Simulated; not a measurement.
# Neighbours in KBiF₆, shell by shell

KBiF₆, tetragonal, space group P4₂/mcm (No. 132); a = 5.417 Å and c = 9.837 Å. Cell and atoms were relaxed with PBEsol.

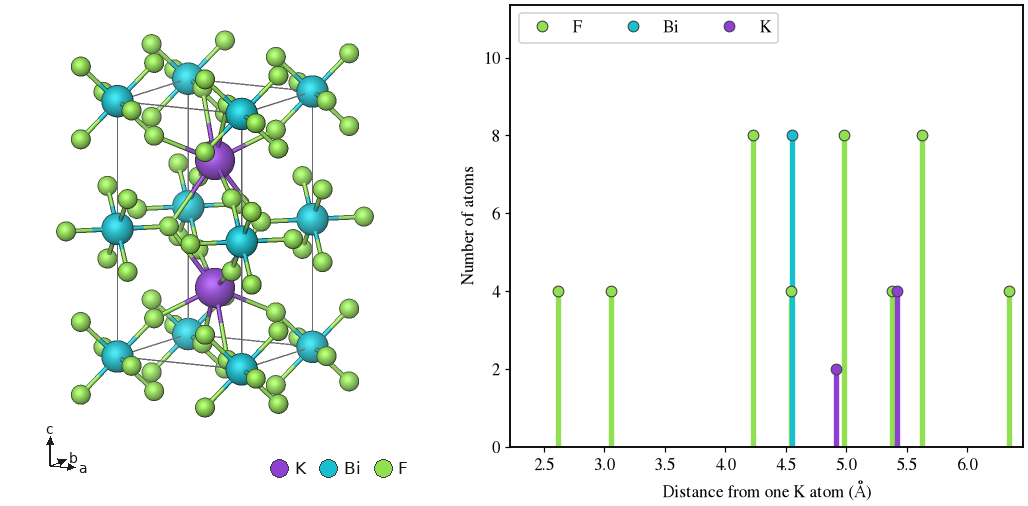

Counting outward from one K, the atoms come in shells: 4 F at 2.61 Å, 4 F at 3.05 Å, 8 F at 4.23 Å and 4 F at 4.54 Å. A pair distribution function has its peaks at these distances, each broadened by the atoms' motion. The nearest other K atoms lie 4.92 Å away, 1.88 times as far as the first shell.

| distance (Å) | element | atoms |
| --- | --- | --- |
| 2.613 | F | 4 |
| 3.054 | F | 4 |
| 4.227 | F | 8 |
| 4.540 | F | 4 |
| 4.552 | Bi | 8 |
| 4.918 | K | 2 |
| 4.979 | F | 8 |
| 5.376 | F | 4 |
| 5.417 | K | 4 |
| 5.626 | F | 8 |
| 6.345 | F | 4 |

The run says nothing on whether this crystal structure is the stable one.

Cost of the run (cell relaxation, PBEsol, KBiF6, 16 atoms, k-mesh 5×5×3, cutoff 420 eV): 44 s of wall time on 4 threads of Arm Neoverse V2, shared host.
